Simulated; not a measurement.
**Energy of SrTiO₃ along an even scaling of the cell**

System: SrTiO₃ (Pm-3m, 5 atoms in the cell).
Method: DFT, r2SCAN, PAW with the program's default frozen-core files, scalar-relativistic; harmonic phonons by finite displacements, no spin polarisation.

The 7 runs differ only in the geometry, by an even scaling of the cell at fixed fractional positions. The structure derives from an entry of the Crystallography Open Database.

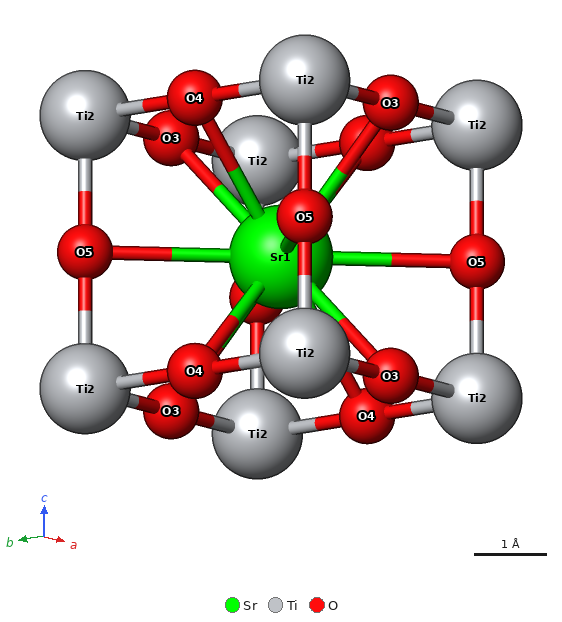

Figure 1. The structure of run 4 (ball-and-stick view of the cell of the calculation, seen at an oblique angle; atoms are numbered from 1 in the order of the input).

## Input of run 4
```yaml
crystal:
  lattice:
    - [3.88065645088, 0.0, 0.0]
    - [0.0, 3.88065645088, 0.0]
    - [0.0, 0.0, 3.88065645088]
  atoms:
    - { symbol: Sr, position: [0.5, 0.5, 0.5] }
    - { symbol: Ti, position: [0.0, 0.0, 0.0] }
    - { symbol: O, position: [0.5, 0.0, 0.0] }
    - { symbol: O, position: [0.0, 0.5, 0.0] }
    - { symbol: O, position: [0.0, 0.0, 0.5] }
kpoints:
  mp_grid: { grid: [6, 6, 6] }
scf:
  occupations: { method: fixed }
hamiltonian:
  xc: r2scan
  pseudopotentials: { kind: paw }
phonons:
  supercell: [1, 1, 1]
```

Command:
```bash
dft run input.yaml --threads 1 --pin off --max-ram 3072MiB --backend cpu --events-out ev --progress --plain --runs-dir out
```

Lattice vectors (Å) and fractional positions of run 4:
```
   3.880656    0.000000    0.000000
   0.000000    3.880656    0.000000
   0.000000    0.000000    3.880656
Sr  0.500000  0.500000  0.500000
Ti  0.000000  0.000000  0.000000
O   0.500000  0.000000  0.000000
O   0.000000  0.500000  0.000000
O   0.000000  0.000000  0.500000
```

Run 5 differs from it as follows:
```diff
-    - [3.88065645088, 0.0, 0.0]
-    - [0.0, 3.88065645088, 0.0]
-    - [0.0, 0.0, 3.88065645088]
+    - [3.89349139811, 0.0, 0.0]
+    - [0.0, 3.89349139811, 0.0]
+    - [0.0, 0.0, 3.89349139811]
```

## Results, with one run withheld

```csv
run,volume per atom (Å³),"free energy per atom, from the lowest run given (meV)",gap on the mesh (eV)
1,11.139,34.78,2.41
2,11.374,16.52,2.37
3,11.525,8.53,2.34
4,11.688,2.94,2.31
5,11.805,?,?
6,11.926,0.00,2.26
7,12.057,0.82,2.24
```

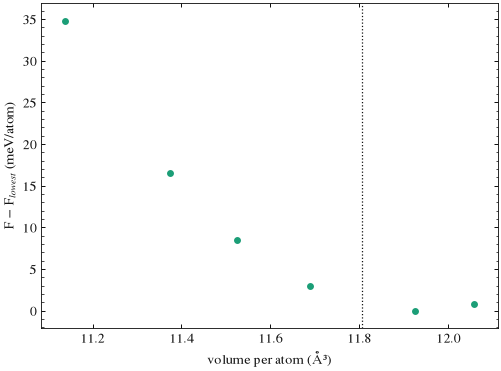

Figure 2. Free energy per atom of the runs given; the dotted line marks run 5.

Fit the runs given and predict run 5.

A cubic polynomial in V^(−2/3) (the Birch–Murnaghan form), fitted to the 6 runs given, misses them by under 0.01 meV per atom. With x = V^(−2/3) − 0.19502 Å⁻², it reads F = 5.1926 + 3008.2 x + 4.3635e+05 x² + 2.5426e+05 x³ (meV per atom). At run 5 it gives 0.75 meV per atom, and the run itself gives 0.76. The fit has its minimum at 11.927 Å³ per atom, where V d²F/dV² gives 190 GPa: the bulk modulus at this level, since symmetry fixes the shape and the positions. The gap on the mesh goes, without turning, from 2.41 eV in run 1 to 2.24 eV in run 7; run 5 has 2.28 eV. These are gaps of this functional on this mesh, which can miss the band edges; they aren't the measured gap.

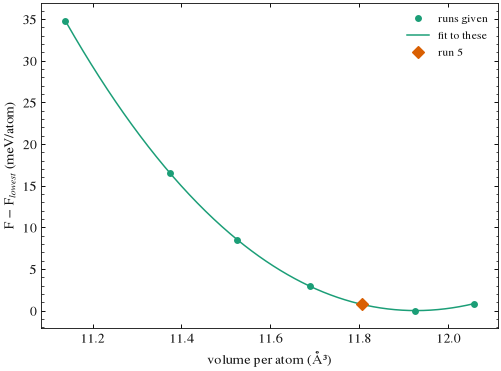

Figure 3. The fit and the withheld run.

## Output, shortened to warnings, some set-up lines, iterations and results (run 5)
```
Basis set: ecut = 500 eV, 1503 PW (Γ), exchange–correlation on 240×240×240 points (512 copies of the dense FFT grid, shifted against one another)
Symmetry: 48 space group operations
k-points: 20 of 216
Initial density: superposition of atomic densities (neutral atoms: chi_scale 0, normalization atom), corrected by the library's trained network
[...]
SCF iter   1: F=—  HF=-7774.610132 eV  |F-HF|=—  |Δ(HF+E_count)|=         —  Δρ=2.01e-2  dr2=2.86e-1  dr2_τ=2.56e-1  ethr=1.77e-3  ⟨swp⟩=4.7  Hψ=2156  notcnv=0  defer=40
SCF iter   2: F=—  HF=-7774.720998 eV  |F-HF|=—  |Δ(HF+E_count)|=   1.11e-1  Δρ=8.77e-3  dr2=1.95e-2  dr2_τ=1.30e-2  ethr=7.15e-4  ⟨swp⟩=3.0  Hψ=1140  notcnv=0  defer=32
SCF iter   3: F=—  HF=-7774.719356 eV  |F-HF|=—  |Δ(HF+E_count)|=   1.64e-3  Δρ=3.48e-3  dr2=3.73e-3  dr2_τ=3.76e-4  ethr=4.88e-5  ⟨swp⟩=2.0  Hψ=780  notcnv=0  defer=47
SCF iter   4: F=—  HF=-7774.719265 eV  |F-HF|=—  |Δ(HF+E_count)|=   9.07e-5  Δρ=1.16e-3  dr2=4.41e-4  dr2_τ=8.68e-5  ethr=9.32e-6  ⟨swp⟩=2.2  Hψ=740  notcnv=0  defer=52
SCF iter   5: F=—  HF=-7774.719217 eV  |F-HF|=—  |Δ(HF+E_count)|=   4.82e-5  Δρ=2.30e-4  dr2=2.15e-5  dr2_τ=1.98e-6  ethr=1.10e-6  ⟨swp⟩=2.0  Hψ=703  notcnv=0  defer=47
[... 29 lines ...]
SCF iter   5: F=—  HF=-7774.719191 eV  |F-HF|=—  |Δ(HF+E_count)|=   3.74e-9  Δρ=1.86e-6  dr2=1.81e-9  dr2_τ=1.92e-10  ethr=1.56e-11  ⟨swp⟩=2.0  Hψ=2791  notcnv=0  defer=68
SCF iter   6: F=—  HF=-7774.719191 eV  |F-HF|=—  |Δ(HF+E_count)|=  3.36e-10  Δρ=5.82e-7  dr2=1.27e-10  dr2_τ=1.46e-11  ethr=4.53e-12  ⟨swp⟩=2.1  Hψ=2353  notcnv=0  defer=68
SCF iter   7: F=—  HF=-7774.719191 eV  |F-HF|=—  |Δ(HF+E_count)|=  9.09e-12  Δρ=1.27e-7  dr2=8.02e-12  dr2_τ=8.90e-13  ethr=1.00e-12  ⟨swp⟩=1.6  Hψ=1675  notcnv=0  defer=68
SCF iter   8: F=-7774.719191 eV  HF=-7774.719191 eV  |F-HF|=9.09e-13  |Δ(HF+E_count)|=  5.46e-12  Δρ=5.84e-8  dr2=1.40e-12  dr2_τ=1.72e-13  ethr=1.00e-12  ⟨swp⟩=6.0  Hψ=7597  …
SCF 5 converged in 8 iterations: F = -7774.719191 eV  dr2 = 1.40e-12
SCF converged after 2 iterations
Free energy (F): -7774.719213 eV
Harris-Foulkes:  -7774.719213 eV  (|F-HF|=1.82e-12)
Internal energy: -7774.719213 eV  (E = F + TS)
E sigma→0 (E₀):  -7774.719213 eV
Fermi energy:    9.786962 eV
--- Per-component energies (eV) ---
  E_band       = -236.185817
  E_kinetic    = 1053.017300
  E_local      = -2370.692503  (includes V_loc(G=0)·N_el)
  E_nonlocal   = 344.508998
  E_hartree    = 830.250075
  E_xc         = -481.944808
  E_vxc        = -634.758615  (∫ρ·V_xc dr)
  E_paw        = -4249.517750  (= ΣΔE_a)
  E_vpaw       = -327.848241  (= ΣTr[D̂ρ^β])
  E_aug_tail   = 0.003308  (compensation charges beyond the density's cutoff)
  E_vtau       = 39.083733  (kinetic-family band-sum trace: ∫τ·v_τ [+ j·A + Jᵃ·Aᵃ] dr)
  E_ewald      = -2899.848515
  E_core_change = -0.495316  (= ΣΔE_core)
  E_smearing   = -0.000000  (= −TS)
  E_closure    = 0.000000  (closes the sum)
  Σ components = -7774.719213   (vs F -7774.719213, Δ=0.00e0)
--- Forces (eV/Å), atoms counted from 1 ---
  atom   1  Sr     0.00000000    -0.00000000     0.00000000
  atom   2  Ti     0.00000000     0.00000000     0.00000000
  atom   3  O      0.00000000    -0.00000000     0.00000000
  atom   4  O      0.00000000     0.00000000     0.00000000
  atom   5  O      0.00000000    -0.00000000    -0.00000000
  max |Σ_I F_I| component: 3.26e-29 eV/Å
--- Phonons: 3 displaced members + reference (amplitude 0.0025 Å, Σ member SCF iterations 23) ---
  symmetry images taken by strict's conditions (phonons.symmetry_images: auto; settled by no image being taken that strict refuses)
  ASR residual: 2.557e-4 → 0.000e0 eV/Å²; symmetrization residual: 1.985e-4 eV/Å²
  largest component of a force at the reference: 9.5e-30 eV/Å
  ASR residual per site (eV/Å²): 1.44e-4 2.56e-4 1.23e-4 1.23e-4 1.23e-4
  Γ frequencies (cm⁻¹): -56.44 -56.44 -56.44 0.00 0.00 0.00 166.76 166.76 166.76 248.98 248.98 248.98 546.08 546.08 546.08
  density of states and harmonic sums: on the 16×16×16 q-mesh, interpolated from the force constants of a 1×1×1 supercell (no non-analytic term)
  largest difference from the sums on the solved wave vectors: F 9.05e-1 eV, S 1.42e-3 and C_V 5.14e-4 eV/K
  zero-point energy: 0.222655 eV/cell   skipped modes (ω ≤ 0): 20, of them read as no rigid motion or as one in doubt: 17 (3.589e-2 modes/cell left out, lowest -56.44 cm⁻¹)   left out of the sums: 2.44e-3 of the cell's modes: C_V's classical limit lies that fraction below 3 k_B per atom; for a …
```

Timing: 7 timed runs behind this (r2SCAN phonon) needed 59 to 67 s of wall time each (median 61 s), on one thread of Intel Xeon Platinum 8375C (Ice Lake). The hosts were shared, so the times are rough. The program was a development build.
